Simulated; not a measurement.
# Charge state +1 of V_Li in LiLaO2 (P2_1/c), part 3 of 3

Wanted: the geometry of V_Li at charge +1 in LiLaO2 (P2_1/c), and the states that it brings. We take a cell of 64 host atoms with 1 Li taken out.

Plane-wave PAW DFT, PBEsol; relaxation and single points of a defect supercell at fixed charge in a uniform background.

So far. Step 2 (Geometry, PBEsol): After 100 cycles the residual stands at 0.010, against 0.0048 at cycle 51 and a least value of 0.0048. The cap of 100 cycles in the input ended the loop.

### Step 4. Single point on the relaxed structure

Level of this step: plane-wave PAW DFT, PBEsol; single point of a charged defect supercell on the structure relaxed with PBEsol.

The relaxed structure is kept and the sampling changed to a 2×2×2 shifted mesh. This run also reports how far each state near the gap is spread.

The sampling is now a 2×2×2 shifted mesh.

Contents of qp1.point/input.yaml:

```yaml
crystal:
  checkpoint: "../qp1.relax_smeared.run"
  host: checkpoint
total_charge: 1
basis:
  ecutwfc: 420
  xc_grid: 2
hamiltonian:
  xc: pbesol
kpoints:
  mp_grid: { grid: [2, 2, 2], shift: [0.5, 0.5, 0.5] }
scf:
  occupations: { method: fermi_dirac, width: 0.01 }
  max_iter: 100
output:
  forces: true
  eigenvalues: true
  charged_corrections:
    epsilon: [4.5, 4.58, 4.51]
    static_epsilon: [[20.94, 0.0, 1.74], [0.0, 19.87, 0.0], [1.74, 0.0, 23.55]]
    defect_position: [0.664295, 0.67611, 0.652774]
  eigenstates: { localisation: true }
  populations: true
  band_densities: [{ bands: [v1, v1] }, { bands: [c1, c1] }]
  write_density: true
  write_potential: true
  volumetric_format: npy
checkpoint:
  read: "../qp1.relax_smeared.run"
  write: "../qp1.point.run"
  compress: false
  write_wavefunctions: false
  write_every: 100000
```

Started as:

```
$ dft run input.yaml --threads 4 --pin off --max-ram 7536MiB --backend cpu --events-out ev --progress --plain --runs-dir out
```

Numbers of over 12 decimals in the logs are rounded to 6 here.

Log:

```text
[...]
crystal.checkpoint: the structure is that of <dir>, a `relax` run, at its step 8: its result, under pbesol at a charge of 1 e; 63 atoms read, 0 with a starting moment; crystal.structure_sha256 for this input is
La: projections on atomic orbitals take those of the free atom [Kr 4d10] 4f0 5s2 5p6 5d1 6s2, of charge +0.00 (hamiltonian.pseudopotentials.projection_atoms); the dataset's partial waves leave at most 1.9e-5 of an orbital's norm unspanned inside its sphere
[...]
Crystal: 63 atoms, lattice volume = 819.245 Å³
Basis set: ecut = 420 eV, 16015 PW (Γ), exchange–correlation on 150×128×150 points (8 copies of the dense FFT grid, shifted against one another)
Bands: 269, of which v1, the nominal top of the filled ones, is band 206 counted from 1 (205 counted from 0)
Symmetry: 1 space group operations
[...]
k-points: 4 of 8 (time reversal used)
[...]
Stability of the state it starts from, as read at its close in the unpolarized treatment: not read negative (Ritz values of 1 − χ₀K, real part plus size of imaginary part, from 1.0 to 1.1, by its mixing steps under no symmetry)
[...]
iter 1 solved again at ethr=1.94e-5 eV; its pass at ethr=3.10e-3 eV (dr2=7.99e-2 eV) is discarded
[...]
SCF iter   9: F=-119678.455701 eV  HF=-119678.455701 eV  |F-HF|=5.03e-8  |Δ(HF+E_count)|=   6.74e-8  Δρ=2.36e-6  dr2=7.81e-8  ethr=2.43e-11  ⟨swp⟩=17.2  Hψ=8674  notcnv=0
SCF 1 converged in 9 iterations: F = -119678.455701 eV  dr2 = 7.81e-8
[...]
SCF converged after 9 iterations
Free energy (F): -119678.455701 eV
[...]
Internal energy: -119678.442297 eV  (E = F + TS)
E sigma→0 (E₀):  -119678.448999 eV
Entropy (-TS):   -0.013404 eV (-0.213 meV/atom)
Fermi energy:    8.384931 eV
[...]
--- Forces (eV/Å), atoms counted from 1 ---
  atom   1  Li     0.00858083     0.00556953     0.01541190
  atom   2  Li     0.00954563    -0.00093529    -0.00503509
  [... 16 atoms left out ...]
  atom  19  La    -0.02167237    -0.00432682     0.00799094
  [... 6 atoms left out ...]
  atom  26  La     0.00105191    -0.03147539    -0.01035376
  atom  27  La     0.02945770    -0.00107722     0.02904726
  [... 3 atoms left out ...]
  atom  31  La    -0.06018469    -0.00250308    -0.03608259
  [... 7 atoms left out ...]
  atom  39  O     -0.02190874    -0.01908694     0.01437135
  [... 3 atoms left out ...]
  atom  43  O      0.00964310     0.02529304    -0.00384128
  [... 7 atoms left out ...]
  atom  51  O      0.04459605    -0.03388445    -0.00757595
  [... 3 atoms left out ...]
  atom  55  O      0.02629872    -0.00524505     0.01092341
  atom  56  O     -0.00306728     0.00400437    -0.00673961
  [... 7 atoms left out ...]
  max |Σ_I F_I| component: 5.64e-5 eV/Å
--- Charged-cell corrections in eV (Makov–Payne, q = +1.000 e, ε = [4.500, 4.580, 4.510] of the electrons, [[20.940, 0.000, 1.740], [0.000, 19.870, 0.000], [1.740, 0.000, 23.550]] with the ions) ---
[...]
F Makov-Payne    = n/a  (the rows are of the electrons' constant alone; dft place-levels tells what screens the charge)
[...]
--- Band table (eV) ---
[...]
[... further k-points left out ...]
--- Löwdin populations: 63 sites ---
  site symbol       q [e]
     0     Li      2.2534
     1     Li      2.2548
  [... 16 atoms left out ...]
    18     La     10.2130
  [... 6 atoms left out ...]
    25     La     10.1940
    26     La     10.1532
  [... 3 atoms left out ...]
    30     La     10.1030
  [... 7 atoms left out ...]
    38      O      6.5008
  [... 3 atoms left out ...]
    42      O      6.5644
  [... 7 atoms left out ...]
    50      O      6.5944
  [... 3 atoms left out ...]
    54      O      6.6222
    55      O      6.6903
  [... 7 atoms left out ...]
  spilling = 0.004208 (of n_electrons = 412.000000)
--- Band densities, each state counted as filled ---
  window                                       electrons  max residual (eV)  cut levels
  bands: [v1, v1]                               2.000000             1.3e-9           0
  bands: [c1, c1]                               2.000000             2.5e-5           0
```

Wall time 95 s (4 threads of Arm Neoverse V1, shared host); peak memory 4.1 GiB; 6.1 min of CPU time.

Under PBEsol at a 2×2×2 shifted mesh the largest force component on this structure is 0.08 eV/Å.

From eigenstates.tsv, first k-point; energies on the run's zero. The participation number counts the atoms that a state is spread over, of 63; bands count from 0.

```csv
spin,band,energy (eV),occupation,participation,largest share on,share
both,200,8.179,2.00,26.7,O58,0.10
both,201,8.217,2.00,36.0,O60,0.05
both,202,8.244,2.00,31.4,O63,0.08
both,203,8.255,2.00,31.4,O51,0.08
both,204,8.283,2.00,26.6,O43,0.10
both,205,8.383,1.12,32.1,O58,0.05
both,206,8.417,0.07,28.9,O51,0.06
both,207,12.627,0.00,37.4,La24,0.06
both,208,12.669,0.00,40.1,La20,0.05
both,209,12.684,0.00,37.3,La27,0.06
both,210,12.742,0.00,39.3,La26,0.05
```

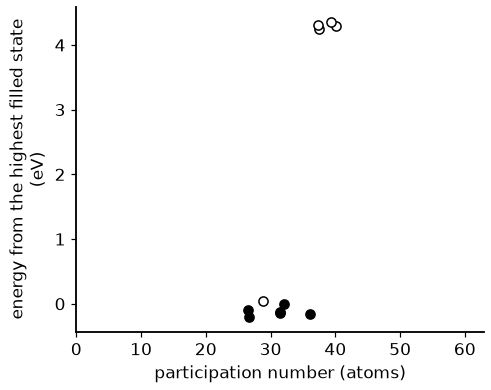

States next to the filling edge at the first k-point: energy against spread. Filled marks are occupied, open marks empty.

Löwdin populations of the atoms near the centre, and their excess over far atoms of the same element, which can also hold differences between inequivalent host sites (the log counts sites from 0):

```csv
atom,distance from the centre (Å),electrons,excess
O51,2.11,6.594,-0.086
O55,2.19,6.622,-0.058
O43,2.24,6.564,-0.116
O39,2.30,6.501,-0.179
La31,2.51,10.103,-0.117
La27,2.81,10.153,-0.067
O56,2.96,6.690,0.010
La26,3.09,10.194,-0.026
```

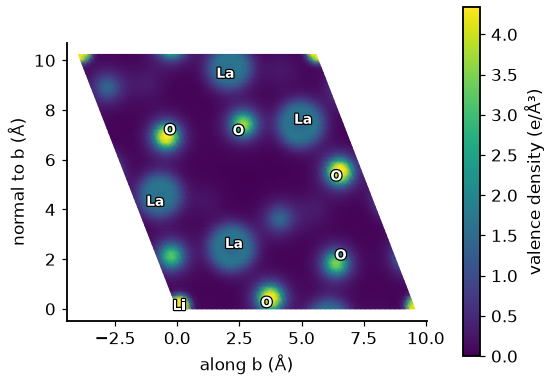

Valence density in the bc plane at fractional x = 0.664, through the centre, with atoms of Li and La and O within 0.45 Å of it. It is the smooth field of the valence electrons, not physical close to the nuclei.

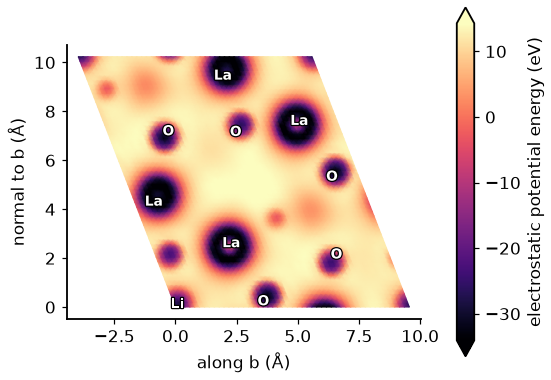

Electrostatic potential energy in the bc plane at fractional x = 0.664, through the centre, with atoms of Li and La and O within 0.45 Å of it. With pseudopotentials it is smooth inside the atoms' cores, unlike the true potential.

From the caveats of place-levels on the PBEsol run of this state at a 2×2×2 shifted mesh, each cut to its opening words:

- charge +1: it parts from the run at its places by a charge that spreads by about 3.5 Å along one vector (1.3 Å or more is wide), by its potential at epsilon [4.5, 4.58, [...]
- charge +1: a band-filling correction moves a carrier to the host's band edge, which changes its energy by -0.165 eV
- charge +1: its displacements don't fall off away from the defect: farther atoms stand 0.046 Å off the host's places

### Step 5. What came out

* charge: +1
* total moment: none, the run has no spin polarisation
* energy gained in the first finished relaxation of this state as set up: 1.32 eV, from the randomly displaced start
* largest displacement from the ideal sites: 0.52 Å
* atoms nearest to the centre: O 2.11, O 2.19, O 2.24, O 2.30, La 2.51, La 2.81 Å
* states at the filling edge: filled in part

**Reading.** At charge +1 the cell relaxes by 1.32 eV from its start (a figure that depends in part on that start) in its first finished relaxation; after the last one (PBEsol) atoms stand up to 0.52 Å from the ideal sites. place-levels (PBEsol) holds charge +1 at 0 μB (lowest) and 2 μB (0.02 eV over the lowest), and puts (+1/0) at 0.00 eV (with band filling) above the valence top, with a gap of 3.74 eV. The energy fell by 1.318 eV from the randomly displaced start; against the sites as typed, Li7 ends farthest off, by 0.52 Å, once the mean shift is taken out. Against a neutral run at the same places, place-levels reads the difference in charge as wide (3.53 Å where it is widest against the cell, wide from 1.27 Å); the carrier so read can be that of either run. Under PBEsol at a 2×2×2 shifted mesh, some levels at the filling edge are filled in part, under a smearing of 0.01 eV. Under PBEsol at a 2×2×2 shifted mesh, the place-levels run that reads this state adds a band-filling term of -0.16 eV, which it does where it finds carriers beyond a band edge of the host. Fixed occupations did not converge here, and a width of 0.01 eV did. Keep in mind: PBEsol makes the gap too small and tends to spread out bound carriers; spin–orbit coupling, which can matter with heavy atoms, is left out.

[Logs are printed without paths, hosts, clocks, repeated set-up lines and the standing remarks that a program may print on its own settings, such as how far it seeks lower states.]

[Hosts, paths, dates, database ids (printed as entryN), source tags and the programs' standing remarks are cut or masked in the printed files.]

[A defect's name tells the site on which it was built; relaxed atoms can leave that site.]

[For some hosts the program warned that the k-mesh of the response run may be too coarse for force constants and the static dielectric constant; such warnings are not shown here.]
